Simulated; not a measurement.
**Charge state −1 of Ta_Mg in MgF2 (P4_2/mnm)**

Aim: the structure, spin and electronic states of Ta_Mg in MgF2 (P4_2/mnm) with charge −1. The model is a cell of 72 host atoms with 1 Mg taken out and 1 Ta put in.

Main program and level: unnamed code; plane-wave PAW DFT, PBEsol; relaxation and single points of a defect supercell at fixed charge in a uniform background.

### 1. Starting point

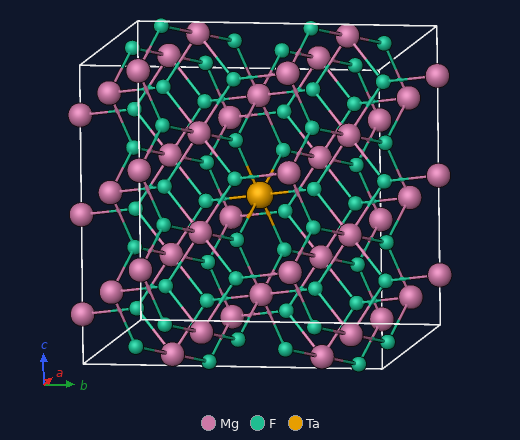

The cell as given, slightly off an axis (magnesium pink, fluorine teal, tantalum orange). Some periodic images of atoms are drawn too.

The cell holds 72 atoms: 23 Mg, 48 F and 1 Ta. Cell: a = 9.279 Å, b = 9.279 Å, c = 9.191 Å, α = 90.0°, β = 90.0°, γ = 90.0°. It derives from MgF2 (space group P4_2/mnm). Nearest the centre at fractional (0.500, 0.500, 0.667): Ta68 at 0.00 Å, F15 at 1.99 Å, F71 at 1.99 Å, F28 at 2.00 Å, F54 at 2.00 Å, F34 at 2.00 Å, F48 at 2.00 Å, Mg62 at 3.06 Å. The cell carries charge −1.

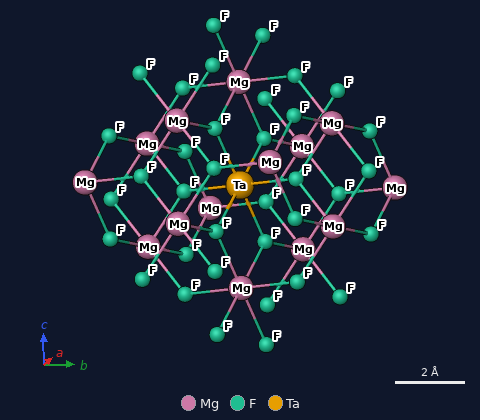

The atoms within 5 Å of the centre.

Screening for the image-charge correction: ε∞ = (2.03, 2.03, 2.06), ε0 = (5.73, 5.73, 4.84), from a response run on this crystal (DFPT, PBEsol) at that run's own cell.

The cell's shortest repeat is 9.2 Å.

### 2. Relaxing the atoms, PBEsol

Random displacements of about 0.05 Å break the site symmetry at the start, so that the relaxation can reach a distorted minimum if there is one. Forces are taken at one point at (¼, ¼, ¼). The cell holds 1 electron more than the neutral one, with a uniform background that keeps it neutral on the whole.

A first try with fixed occupations did not converge (60 cycles in all, 61 s). This run has a Fermi–Dirac width of 0.01 eV.

qm1.relax_smeared/input.yaml

```yaml
crystal:
  lattice:
    - [9.27873723, 0.0, 0.0]
    - [0.0, 9.27873723, 0.0]
    - [0.0, 0.0, 9.19092355]
  atoms:
    - { symbol: Mg, position: [0.25, 0.25, 0.16666667] }
    - { symbol: Mg, position: [0.0, 0.0, 0.0] }
    - { symbol: F, position: [0.34826869, 0.34826869, 0.0] }
    - { symbol: F, position: [0.40173131, 0.09826869, 0.16666667] }
    - { symbol: F, position: [0.15173131, 0.15173131, 0.0] }
    - { symbol: F, position: [0.09826869, 0.40173131, 0.16666667] }
    - { symbol: Mg, position: [0.25, 0.25, 0.5] }
    - { symbol: Mg, position: [0.0, 0.0, 0.33333333] }
    - { symbol: F, position: [0.34826869, 0.34826869, 0.33333333] }
    - { symbol: F, position: [0.40173131, 0.09826869, 0.5] }
    - { symbol: F, position: [0.15173131, 0.15173131, 0.33333333] }
    - { symbol: F, position: [0.09826869, 0.40173131, 0.5] }
    - { symbol: Mg, position: [0.25, 0.25, 0.83333333] }
    - { symbol: Mg, position: [0.0, 0.0, 0.66666667] }
    - { symbol: F, position: [0.34826869, 0.34826869, 0.66666667] }
    - { symbol: F, position: [0.40173131, 0.09826869, 0.83333333] }
    - { symbol: F, position: [0.15173131, 0.15173131, 0.66666667] }
    - { symbol: F, position: [0.09826869, 0.40173131, 0.83333333] }
    - { symbol: Mg, position: [0.25, 0.75, 0.16666667] }
    - { symbol: Mg, position: [0.0, 0.5, 0.0] }
    - { symbol: F, position: [0.34826869, 0.84826869, 0.0] }
    - { symbol: F, position: [0.40173131, 0.59826869, 0.16666667] }
    - { symbol: F, position: [0.15173131, 0.65173131, 0.0] }
    - { symbol: F, position: [0.09826869, 0.90173131, 0.16666667] }
    - { symbol: Mg, position: [0.25, 0.75, 0.5] }
    - { symbol: Mg, position: [0.0, 0.5, 0.33333333] }
    - { symbol: F, position: [0.34826869, 0.84826869, 0.33333333] }
    - { symbol: F, position: [0.40173131, 0.59826869, 0.5] }
    - { symbol: F, position: [0.15173131, 0.65173131, 0.33333333] }
    - { symbol: F, position: [0.09826869, 0.90173131, 0.5] }
    - { symbol: Mg, position: [0.25, 0.75, 0.83333333] }
    - { symbol: Mg, position: [0.0, 0.5, 0.66666667] }
    - { symbol: F, position: [0.34826869, 0.84826869, 0.66666667] }
    - { symbol: F, position: [0.40173131, 0.59826869, 0.83333333] }
    - { symbol: F, position: [0.15173131, 0.65173131, 0.66666667] }
    - { symbol: F, position: [0.09826869, 0.90173131, 0.83333333] }
    - { symbol: Mg, position: [0.75, 0.25, 0.16666667] }
    - { symbol: Mg, position: [0.5, 0.0, 0.0] }
    - { symbol: F, position: [0.84826869, 0.34826869, 0.0] }
    - { symbol: F, position: [0.90173131, 0.09826869, 0.16666667] }
    - { symbol: F, position: [0.65173131, 0.15173131, 0.0] }
    - { symbol: F, position: [0.59826869, 0.40173131, 0.16666667] }
    - { symbol: Mg, position: [0.75, 0.25, 0.5] }
    - { symbol: Mg, position: [0.5, 0.0, 0.33333333] }
    - { symbol: F, position: [0.84826869, 0.34826869, 0.33333333] }
    - { symbol: F, position: [0.90173131, 0.09826869, 0.5] }
    - { symbol: F, position: [0.65173131, 0.15173131, 0.33333333] }
    - { symbol: F, position: [0.59826869, 0.40173131, 0.5] }
    - { symbol: Mg, position: [0.75, 0.25, 0.83333333] }
    - { symbol: Mg, position: [0.5, 0.0, 0.66666667] }
    - { symbol: F, position: [0.84826869, 0.34826869, 0.66666667] }
    - { symbol: F, position: [0.90173131, 0.09826869, 0.83333333] }
    - { symbol: F, position: [0.65173131, 0.15173131, 0.66666667] }
    - { symbol: F, position: [0.59826869, 0.40173131, 0.83333333] }
    - { symbol: Mg, position: [0.75, 0.75, 0.16666667] }
    - { symbol: Mg, position: [0.5, 0.5, 0.0] }
    - { symbol: F, position: [0.84826869, 0.84826869, 0.0] }
    - { symbol: F, position: [0.90173131, 0.59826869, 0.16666667] }
    - { symbol: F, position: [0.65173131, 0.65173131, 0.0] }
    - { symbol: F, position: [0.59826869, 0.90173131, 0.16666667] }
    - { symbol: Mg, position: [0.75, 0.75, 0.5] }
    - { symbol: Mg, position: [0.5, 0.5, 0.33333333] }
    - { symbol: F, position: [0.84826869, 0.84826869, 0.33333333] }
    - { symbol: F, position: [0.90173131, 0.59826869, 0.5] }
    - { symbol: F, position: [0.65173131, 0.65173131, 0.33333333] }
    - { symbol: F, position: [0.59826869, 0.90173131, 0.5] }
    - { symbol: Mg, position: [0.75, 0.75, 0.83333333] }
    - { symbol: Ta, position: [0.5, 0.5, 0.66666667] }
    - { symbol: F, position: [0.84826869, 0.84826869, 0.66666667] }
    - { symbol: F, position: [0.90173131, 0.59826869, 0.83333333] }
    - { symbol: F, position: [0.65173131, 0.65173131, 0.66666667] }
    - { symbol: F, position: [0.59826869, 0.90173131, 0.83333333] }
  host:
    repeats: [2, 2, 3]
    atoms:
      - { symbol: Mg, position: [0.5, 0.5, 0.5] }
      - { symbol: Mg, position: [0.0, 0.0, 0.0] }
      - { symbol: F, position: [0.69653738, 0.69653738, 0.0] }
      - { symbol: F, position: [0.80346262, 0.19653738, 0.5] }
      - { symbol: F, position: [0.30346262, 0.30346262, 0.0] }
      - { symbol: F, position: [0.19653738, 0.80346262, 0.5] }
total_charge: -1
basis:
  ecutwfc: 420
  xc_grid: 2
hamiltonian:
  xc: pbesol
  pseudopotentials: { kind: paw, paw: { folder: soft_1 }, xc_functional: pbe }
kpoints:
  mp_grid: { grid: [1, 1, 1], shift: [0.25, 0.25, 0.25] }
scf:
  occupations: { method: fermi_dirac, width: 0.01 }
  max_iter: 60
output:
  forces: true
  charged_corrections:
    epsilon: [2.03, 2.03, 2.06]
    static_epsilon: [5.73, 5.73, 4.84]
    defect_position: [0.5, 0.5, 0.666667]
relax:
  f_tol: 0.02
  max_steps: 80
  random_displacement: { amplitude: 0.05, seed: 7566 }
checkpoint:
  write: "../qm1.relax_smeared.run"
  compress: false
  write_wavefunctions: true
  write_every: 100000
```

Launch:

```
$ dft run input.yaml --threads 4 --pin off --max-ram 15073MiB --backend cpu --events-out ev --progress --plain --runs-dir out
```

Numbers of over 12 decimals in the logs are rounded to 6 here.

Output:

```text
[... repeated set-up lines and file paths are left out, and long positions are rounded to six places ...]
Engine: dft, x86_64-unknown-linux-gnu
Pseudopotentials: kind: paw
Pseudopotential: Mg, paw, valence charge 10, recommended cutoff 420 eV (normal), soft_1/Mg.paw
Pseudopotential: F, paw, valence charge 7, recommended cutoff 420 eV (normal), soft_1/F.paw
Pseudopotential: Ta, paw, valence charge 13, recommended cutoff 420 eV (normal), soft_1/Ta.paw
Functional definition: PBEsol
  exchange = pbesol_x
  correlation = pbesol_c
Crystal: 72 atoms, lattice volume = 791.292 Å³
Basis set: ecut = 420 eV, 15483 PW (Γ), exchange–correlation on 128×128×128 points (8 copies of the dense FFT grid, shifted against one another)
Bands: 362, of which v1, the nominal top of the filled ones, is band 290 counted from 1 (289 counted from 0)
Symmetry: 1 space group operations
k-points: 1
Non-local potential: Mg, projectors of the file, l = 0: 3, l = 1: 2, l = 2: 1
Non-local potential: F, projectors of the file, l = 0: 2, l = 1: 2, l = 2: 1
Non-local potential: Ta, projectors of the file, l = 0: 3, l = 1: 2, l = 2: 2, l = 3: 1
PAW form: soft (Blöchl's): semilocal exchange-correlation on the pseudo side does not see the compensation charge
PAW frozen core: Mg, regenerated for the run's functional, and the local potential with it (the file was generated under x = pbe(κ = 0.804, μ = 0.219515), c = pbe(β = 0.066725))
PAW frozen core: F, regenerated for the run's functional, and the local potential with it (the file was generated under x = pbe(κ = 0.804, μ = 0.219515), c = pbe(β = 0.066725))
PAW frozen core: Ta, regenerated for the run's functional, and the local potential with it (the file was generated under x = pbe(κ = 0.804, μ = 0.219515), c = pbe(β = 0.066725))
PAW one-centre angular grid: Mg, 110 points (default); XC on 64 Gauss nodes
PAW one-centre angular grid: F, 110 points (default); XC on 64 Gauss nodes
PAW one-centre angular grid: Ta, 590 points (default); XC on 64 Gauss nodes
Initial density: superposition of atomic densities (chi_scale 0.1, normalization cell, long waves kept (reshape's long-wave potential 0.19 eV rms))
Initial wavefunctions: pseudopotential atomic-orbital guess
Functional: x = pbesol(κ = 0.804, μ = 0.123457), c = pbesol(β = 0.046)
SCF iter   1: F=—  HF=-92340.505037 eV  |F-HF|=—  |Δ(HF+E_count)|=         —  Δρ=1.29e-1  dr2=1.18e2  ethr=3.10e-3  ⟨swp⟩=6.0  Hψ=1542  notcnv=0  defer=15
preconditioner: auto → Resta (q_TF=auto, 2.591 Å⁻¹)  ε∞=3.1  [insulator: Δε(μ)=0.112 eV  Ē_g=17.957 eV  σ=0.010 eV  W_gap=0.99  n_scr=250 (ndim 8)  ℏωp=26.0 eV  f_vac=0.003  D(μ)=1.47/eV (n_scr^D=0)  ε∞_Penn≈3.1]
SCF iter   2: F=—  HF=-92311.390801 eV  |F-HF|=—  |Δ(HF+E_count)|=    2.91e1  Δρ=5.51e-2  dr2=2.79e1  ethr=3.10e-3  ⟨swp⟩=3.0  Hψ=693  notcnv=0  defer=67
SCF iter   3: F=—  HF=-92308.405886 eV  |F-HF|=—  |Δ(HF+E_count)|=    2.98e0  Δρ=3.10e-2  dr2=2.25e1  ethr=3.10e-3  ⟨swp⟩=3.0  Hψ=699  notcnv=0  defer=64
SCF iter   4: F=—  HF=-92306.996311 eV  |F-HF|=—  |Δ(HF+E_count)|=    1.41e0  Δρ=2.03e-2  dr2=3.57e0  ethr=3.10e-3  ⟨swp⟩=2.0  Hψ=422  notcnv=0  defer=64
SCF iter   5: F=—  HF=-92306.718381 eV  |F-HF|=—  |Δ(HF+E_count)|=   2.78e-1  Δρ=1.71e-2  dr2=3.53e0  ethr=6.15e-4  ⟨swp⟩=3.0  Hψ=690  notcnv=0  defer=67
SCF iter   6: F=—  HF=-92306.400715 eV  |F-HF|=—  |Δ(HF+E_count)|=   3.18e-1  Δρ=2.17e-2  dr2=2.97e0  ethr=6.08e-4  ⟨swp⟩=2.0  Hψ=567  notcnv=0  defer=67
SCF iter   7: F=—  HF=-92306.344057 eV  |F-HF|=—  |Δ(HF+E_count)|=   5.67e-2  Δρ=1.38e-2  dr2=2.24e0  ethr=5.12e-4  ⟨swp⟩=2.0  Hψ=298  notcnv=0  defer=67
SCF iter   8: F=—  HF=-92306.104521 eV  |F-HF|=—  |Δ(HF+E_count)|=   2.40e-1  Δρ=8.18e-3  dr2=8.01e-1  ethr=3.86e-4  ⟨swp⟩=2.0  Hψ=302  notcnv=0  defer=67
SCF iter   9: F=—  HF=-92306.337636 eV  |F-HF|=—  |Δ(HF+E_count)|=   2.33e-1  Δρ=2.02e-2  dr2=3.96e0  ethr=1.38e-4  ⟨swp⟩=3.0  Hψ=695  notcnv=0  defer=64  recentre
SCF iter  10: F=—  HF=-92306.095791 eV  |F-HF|=—  |Δ(HF+E_count)|=   2.42e-1  Δρ=1.31e-2  dr2=7.78e-1  ethr=1.38e-4  ⟨swp⟩=3.0  Hψ=580  notcnv=0  defer=64
SCF iter  11: F=—  HF=-92306.118478 eV  |F-HF|=—  |Δ(HF+E_count)|=   2.27e-2  Δρ=1.67e-2  dr2=1.57e0  ethr=1.34e-4  ⟨swp⟩=2.0  Hψ=425  notcnv=0  defer=64
SCF iter  12: F=—  HF=-92306.116501 eV  |F-HF|=—  |Δ(HF+E_count)|=   1.98e-3  Δρ=1.28e-2  dr2=1.16e0  ethr=1.34e-4  ⟨swp⟩=3.0  Hψ=574  notcnv=0  defer=64
SCF iter  13: F=—  HF=-92306.079504 eV  |F-HF|=—  |Δ(HF+E_count)|=   3.70e-2  Δρ=7.19e-3  dr2=2.30e-1  ethr=1.34e-4  ⟨swp⟩=1.0  Hψ=298  notcnv=0  defer=64
SCF iter  14: F=—  HF=-92306.078298 eV  |F-HF|=—  |Δ(HF+E_count)|=   1.21e-3  Δρ=8.04e-3  dr2=2.97e-1  ethr=3.96e-5  ⟨swp⟩=2.0  Hψ=301  notcnv=0  defer=64
SCF iter  15: F=—  HF=-92306.078126 eV  |F-HF|=—  |Δ(HF+E_count)|=   1.73e-4  Δρ=8.34e-3  dr2=5.13e-1  ethr=3.96e-5  ⟨swp⟩=2.0  Hψ=299  notcnv=0  defer=64
SCF iter  16: F=—  HF=-92306.067515 eV  |F-HF|=—  |Δ(HF+E_count)|=   1.06e-2  Δρ=3.58e-3  dr2=7.75e-2  ethr=3.96e-5  ⟨swp⟩=2.0  Hψ=299  notcnv=0  defer=64
SCF iter  17: F=—  HF=-92306.067244 eV  |F-HF|=—  |Δ(HF+E_count)|=   2.71e-4  Δρ=3.91e-3  dr2=8.76e-2  ethr=1.34e-5  ⟨swp⟩=1.0  Hψ=298  notcnv=0  defer=64
[...]
relax step  13: F+E_penalty+E_count = -92308.66125575 eV  Δ(F+E_penalty+E_count) = -1.162e-2 eV  max|allowed force component| = 9.441e-2 eV/Å  Δτ_max = 0.0605 Å  (7 SCF iters, dr2 threshold 2.02e-6 eV, accepted)
relax step  14: F+E_penalty+E_count = -92308.59669742 eV  Δ(F+E_penalty+E_count) = +6.456e-2 eV  max|allowed force component| = 3.750e-1 eV/Å  Δτ_max = 0.2000 Å  (9 SCF iters, dr2 threshold 3.40e-6 eV, rejected (line search))
relax step  15: F+E_penalty+E_count = -92308.66719137 eV  Δ(F+E_penalty+E_count) = -5.936e-3 eV  max|allowed force component| = 7.899e-2 eV/Å  Δτ_max = 0.0390 Å  (11 SCF iters, accepted)
relax step  16: F+E_penalty+E_count = -92308.67865805 eV  Δ(F+E_penalty+E_count) = -1.147e-2 eV  max|allowed force component| = 7.373e-2 eV/Å  Δτ_max = 0.1000 Å  (8 SCF iters, dr2 threshold 2.38e-6 eV, accepted)
relax step  17: F+E_penalty+E_count = -92308.67358108 eV  Δ(F+E_penalty+E_count) = +5.077e-3 eV  max|allowed force component| = 1.211e-1 eV/Å  Δτ_max = 0.0566 Å  (7 SCF iters, dr2 threshold 3.80e-6 eV, rejected (line search))
relax step  18: F+E_penalty+E_count = -92308.68139157 eV  Δ(F+E_penalty+E_count) = -2.734e-3 eV  max|allowed force component| = 2.831e-2 eV/Å  Δτ_max = 0.0272 Å  (8 SCF iters, accepted)
relax step  19: F+E_penalty+E_count = -92308.68158107 eV  Δ(F+E_penalty+E_count) = -1.895e-4 eV  max|allowed force component| = 3.308e-2 eV/Å  Δτ_max = 0.0143 Å  (7 SCF iters, accepted)
relax step  20: F+E_penalty+E_count = -92308.68090309 eV  Δ(F+E_penalty+E_count) = +6.780e-4 eV  max|allowed force component| = 5.857e-2 eV/Å  Δτ_max = 0.0261 Å  (8 SCF iters, rejected (line search))
[...]
relax step  21: F+E_penalty+E_count = -92308.68185761 eV  Δ(F+E_penalty+E_count) = -2.765e-4 eV  max|allowed force component| = 6.536e-3 eV/Å  Δτ_max = 0.0065 Å  (8 SCF iters, accepted)
NSCF: frozen V_eff on 1 k-points
the band table was solved once a step of the walk had ended and its energy, with any forces and stress, was formed, with the checks that follow a solve (1339 applications of the Hamiltonian). They found nothing against the state; [...]
SCF converged after 8 iterations
Free energy (F): -92308.681858 eV
Harris-Foulkes:  -92308.681858 eV  (|F-HF|=8.29e-10)
Internal energy: -92308.681832 eV  (E = F + TS)
E sigma→0 (E₀):  -92308.681845 eV
Entropy (-TS):   -0.000025 eV (-0.000 meV/atom)
Fermi energy:    9.259389 eV
--- Per-component energies (eV) ---
  E_band       = -9655.868599
  E_kinetic    = 11584.838609
  E_local      = -65177.169680  (includes V_loc(G=0)·N_el)
  E_nonlocal   = 8687.707785
  E_hartree    = 22797.189225
  E_xc         = -4606.477158
  E_vxc        = -5771.934202  (∫ρ·V_xc dr)
  E_paw        = -24366.412124  (= ΣΔE_a)
  E_vpaw       = -4573.721073  (= ΣTr[D̂ρ^β])
  E_aug_tail   = 0.030046  (compensation charges beyond the density's cutoff)
  E_ewald      = -41231.993329
  E_core_change = 3.604794  (= ΣΔE_core)
  E_smearing   = -0.000025  (= −TS)
  E_closure    = -0.000000  (closes the sum)
  E_deformation_potential = -13.144158  (in the stress; not in F)
  Σ components = -92308.681858   (vs F -92308.681858, Δ=0.00e0)
--- Forces (eV/Å), atoms counted from 1 ---
  atom   1  Mg     0.00221900     0.00120390    -0.00054316
  atom   2  Mg     0.00032172     0.00022644    -0.00010310
  [... 12 atoms left out ...]
  atom  15  F      0.00027913     0.00288582    -0.00333612
  [... 12 atoms left out ...]
  atom  28  F      0.00385317    -0.00207752     0.00081092
  [... 5 atoms left out ...]
  atom  34  F     -0.00058676     0.00339918    -0.00190521
  atom  35  F      0.00160637    -0.00071438    -0.00095234
  [... 12 atoms left out ...]
  atom  48  F     -0.00089245     0.00436498    -0.00378349
  [... 5 atoms left out ...]
  atom  54  F      0.00253421    -0.00202199    -0.00001525
  [... 1 atom left out ...]
  atom  56  Mg    -0.00081542     0.00180969     0.00010618
  [... 5 atoms left out ...]
  atom  62  Mg    -0.00227542     0.00064002     0.00042573
  [... 5 atoms left out ...]
  atom  68  Ta    -0.00653467    -0.00095648     0.00594107
  [... 2 atoms left out ...]
  atom  71  F     -0.00015338     0.00086339    -0.00196974
  [... 1 atom left out ...]
  max |Σ_I F_I| component: 8.58e-5 eV/Å
--- Charged-cell corrections in eV (Makov–Payne, q = -1.000 e, ε = [5.730, 5.730, 4.840]) ---
  F (periodic)     = -92308.681858  (uncorrected; the corrections below are reported, never added to it)
  E_corr1          = +0.406973  (monopole, q²α_M/2ε̄L, of the cell on which ε is isotropic)
  F Makov-Payne    = -92308.274885  (F + E_corr1; no measured alignment; for a localised charge, not one spread in a band: unchecked)
  no potential alignment in this run, which stands beside a crystal: run the host's input off dft write-host-input, and read the two finished runs by dft place-levels (neither reads a slab, a wire or a sheet, whose cell leaves a vacuum)
--- Band table (eV) ---
  k-point 0: bands = ["-68.1756", "-68.1189", "-68.1066", "-68.0715", [... 354 left out ...] "17.9774", "18.0384", "18.0571", "18.1044"]
--- Relaxed structure (21 steps of the walk, 17 accepted, 0 SCFs on fresh bases) ---
  F+E_penalty+E_count = -92308.68185761 eV   max|allowed force component| = 6.536e-3 eV/Å
  atoms:
    - { symbol: Mg, position: [0.244446, 0.241651, 0.167063] }
    - { symbol: Mg, position: [-0.006410, -0.002931, 0.000685] }
    [... 12 atoms left out ...]
    - { symbol: F, position: [0.367631, 0.328115, 0.709439] }
    [... 12 atoms left out ...]
    - { symbol: F, position: [0.463973, 0.656841, 0.474184] }
    [... 5 atoms left out ...]
    - { symbol: F, position: [0.384656, 0.586451, 0.851439] }
    - { symbol: F, position: [0.124487, 0.668286, 0.675160] }
    [... 12 atoms left out ...]
    - { symbol: F, position: [0.624822, 0.418561, 0.486353] }
    [... 5 atoms left out ...]
    - { symbol: F, position: [0.596053, 0.399774, 0.844889] }
    [... 1 atom left out ...]
    - { symbol: Mg, position: [0.497209, 0.493997, 0.006406] }
    [... 5 atoms left out ...]
    - { symbol: Mg, position: [0.498805, 0.497809, 0.332830] }
    [... 5 atoms left out ...]
    - { symbol: Ta, position: [0.475726, 0.504506, 0.650087] }
    [... 2 atoms left out ...]
    - { symbol: F, position: [0.651467, 0.650739, 0.660715] }
    [... 1 atom left out ...]
```

Wall time 6.8 min (4 threads of Intel Xeon Platinum 8259CL at 2.50GHz (Skylake/Cascade Lake), shared host); peak memory 2 GiB.

[end of part 1 of 2]

[Logs are printed without paths, hosts, clocks, repeated set-up lines and the standing remarks that a program may print on its own settings, such as how far it seeks lower states.]

[Hosts, paths, dates, database ids (printed as entryN), source tags and the programs' standing remarks are cut or masked in the printed files.]

[A defect's name tells the site on which it was built; relaxed atoms can leave that site.]

[For some hosts the program warned that the k-mesh of the response run may be too coarse for force constants and the static dielectric constant; such warnings are not shown here.]
